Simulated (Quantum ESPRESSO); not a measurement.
**A series of single points on CrSiTe3**

System: CrSiTe3 (R-3, 10 atoms in the cell).
Method: Kohn-Sham DFT of a periodic cell, PBEsol, GBRV 1.5 PBEsol, spin-polarised (Quantum ESPRESSO 7.5).

The 7 runs differ only in the geometry, by an even scaling of the cell at fixed fractional positions. The structure derives from a Materials Project entry.

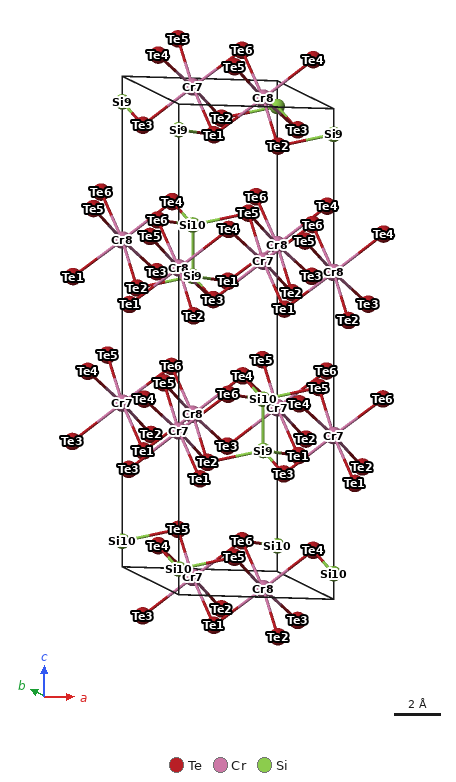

Figure 1. The structure of run 4 (ball-and-stick view of the cell 3 times as large as that of the calculation, set on its symmetry axes, seen slightly off an axis; bonded neighbours outside the cell are drawn too; atoms are numbered from 1 in the order of the input). An atom can appear more than once, as a periodic image.

### Input of run 4
```
&CONTROL
  calculation = 'scf'
  prefix = 'pwscf'
  outdir = './tmp'
  pseudo_dir = './pseudo'
  tstress = .true.
  disk_io = 'nowf'
/
&SYSTEM
  ibrav = 0
  nat = 10
  ntyp = 3
  ecutwfc = 45
  ecutrho = 360
  nbnd = 51
  occupations = 'smearing'
  smearing = 'fd'
  degauss = 0.00367493
  nspin = 2
  starting_magnetization(1) = 0
  starting_magnetization(2) = 0.2143
  starting_magnetization(3) = 0
/
&ELECTRONS
  conv_thr = 2d-09
  electron_maxstep = 120
  mixing_beta = 0.3
/
ATOMIC_SPECIES
Te   127.6000 te_pbesol_v1.uspp.F.UPF
Cr    51.9961 cr_pbesol_v1.5.uspp.F.UPF
Si    28.0850 si_pbesol_v1.uspp.F.UPF
CELL_PARAMETERS angstrom
   3.4152614328    1.9718021076    7.2576780084
  -3.4152614328    1.9718021076    7.2576780084
   0.0000000000   -3.9436042152    7.2576780084
ATOMIC_POSITIONS crystal
Te     0.4397477900    0.0776504400    0.7211835100
Te     0.0776504400    0.7211835100    0.4397477900
Te     0.7211835100    0.4397477900    0.0776504400
Te     0.2788164900    0.5602522100    0.9223495600
Te     0.9223495600    0.2788164900    0.5602522100
Te     0.5602522100    0.9223495600    0.2788164900
Cr     0.6661873000    0.6661873000    0.6661873000
Cr     0.3338127000    0.3338127000    0.3338127000
Si     0.0522024200    0.0522024200    0.0522024200
Si     0.9477975800    0.9477975800    0.9477975800
K_POINTS automatic
3 3 3 0 0 0
```

Command:
```bash
OMP_NUM_THREADS=1 mpirun -n 2 pw.x -nk 2 -in pw.in > pw.out
```

Lattice vectors (Å) and fractional positions of run 4:
```
   3.415261    1.971802    7.257678
  -3.415261    1.971802    7.257678
   0.000000   -3.943604    7.257678
Te  0.439748  0.077650  0.721184
Te  0.077650  0.721184  0.439748
Te  0.721184  0.439748  0.077650
Te  0.278816  0.560252  0.922350
Te  0.922350  0.278816  0.560252
Te  0.560252  0.922350  0.278816
Cr  0.666187  0.666187  0.666187
Cr  0.333813  0.333813  0.333813
Si  0.052202  0.052202  0.052202
Si  0.947798  0.947798  0.947798
```

Run 3 differs from it as follows:
```diff
-   3.4152614328    1.9718021076    7.2576780084
-  -3.4152614328    1.9718021076    7.2576780084
-   0.0000000000   -3.9436042152    7.2576780084
+   3.3923395245    1.9585681377    7.2089672923
+  -3.3923395245    1.9585681377    7.2089672923
+   0.0000000000   -3.9171362753    7.2089672923
```

### Results, with one run withheld

| run | volume per atom (Å³) | free energy per atom, from the lowest run given (meV) | pressure (GPa) | gap on the mesh (eV) |
| --- | --- | --- | --- | --- |
| 1 | 27.565 | 4.27 | 1.85 | 0.48 |
| 2 | 28.152 | 0.00 | 0.49 | 0.52 |
| 3 | 28.738 | ? | ? | ? |
| 4 | 29.325 | 4.95 | −1.78 | 0.61 |
| 5 | 29.911 | 13.20 | −2.73 | 0.65 |
| 6 | 30.498 | 24.75 | −3.58 | 0.68 |
| 7 | 31.084 | 39.24 | −4.34 | 0.68 |

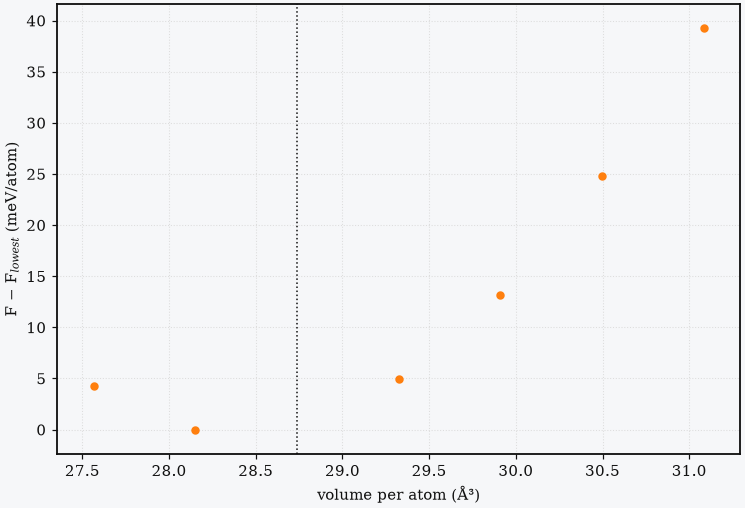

Figure 2. Free energy per atom of the runs given; the dotted line marks run 3.

Fit the runs given and predict run 3.

A cubic polynomial in V^(−2/3) (the Birch–Murnaghan form), fitted to the 6 runs given, misses them by at most 0.01 meV per atom. With x = V^(−2/3) − 0.10503 Å⁻², it reads F = 5.5564 − 4870.6 x + 9.9436e+05 x² + 2.7126e+06 x³ (meV per atom). At run 3 it gives 0.40 meV per atom, and the run itself gives 0.39. The slope of the fit gives a pressure −dF/dV of −0.70 GPa there, and the run prints −0.71 GPa. The fit has its minimum at 28.390 Å³ per atom, where V d²F/dV² gives 58.7 GPa. Cell shape and fractional positions are held, so this is the stiffness under even scaling; the relaxed bulk modulus wasn't computed and can be far lower in a crystal of layers, chains or molecules like this one. The gap on the mesh lies between 0.48 eV (run 1) and 0.68 eV (run 6); run 3 has 0.57 eV. These are gaps of this functional on this mesh, which can miss the band edges; they aren't the measured gap.

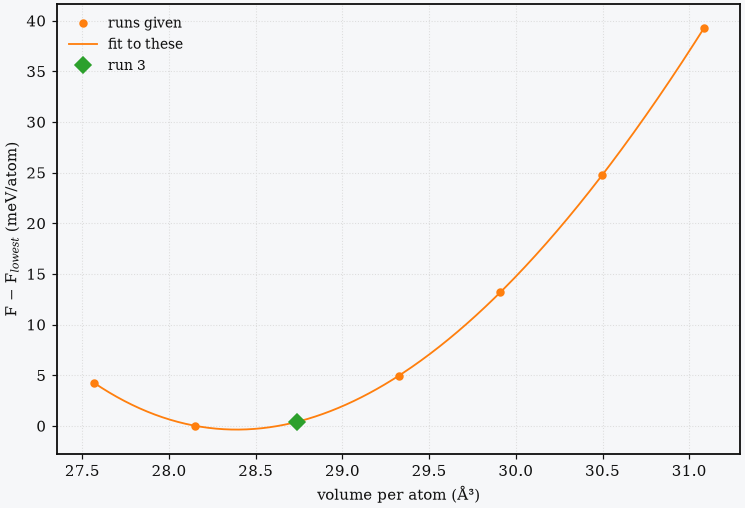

Figure 3. The fit and the withheld run.

### Some lines of the output (run 3)
```
[...]
     total energy              =    -528.58986464 Ry
     total energy              =    -528.59149760 Ry
     total energy              =    -528.59170021 Ry
     total energy              =    -528.59176265 Ry
     total energy              =    -528.59177377 Ry
     total energy              =    -528.59177650 Ry
     total energy              =    -528.59177700 Ry
     total energy              =    -528.59177724 Ry
     total energy              =    -528.59177727 Ry
     the Fermi energy is     6.2092 ev
!    total energy              =    -528.59177729 Ry
     The total energy is F=E-TS. E is the sum of the following terms:
     Computing stress (Cartesian axis) and pressure
          total   stress  (Ry/bohr**3)                   (kbar)     P=       -7.08
```

Notes on the run: negative rho.

Time and hardware: 7 timed runs behind this (PBEsol single point; inputs of 10 atoms) took 2.4 to 3.1 min of wall time each (median 2.7 min), on 2 MPI ranks of Intel Xeon 6975P-C (Granite Rapids). The hosts were shared, so the times are rough.
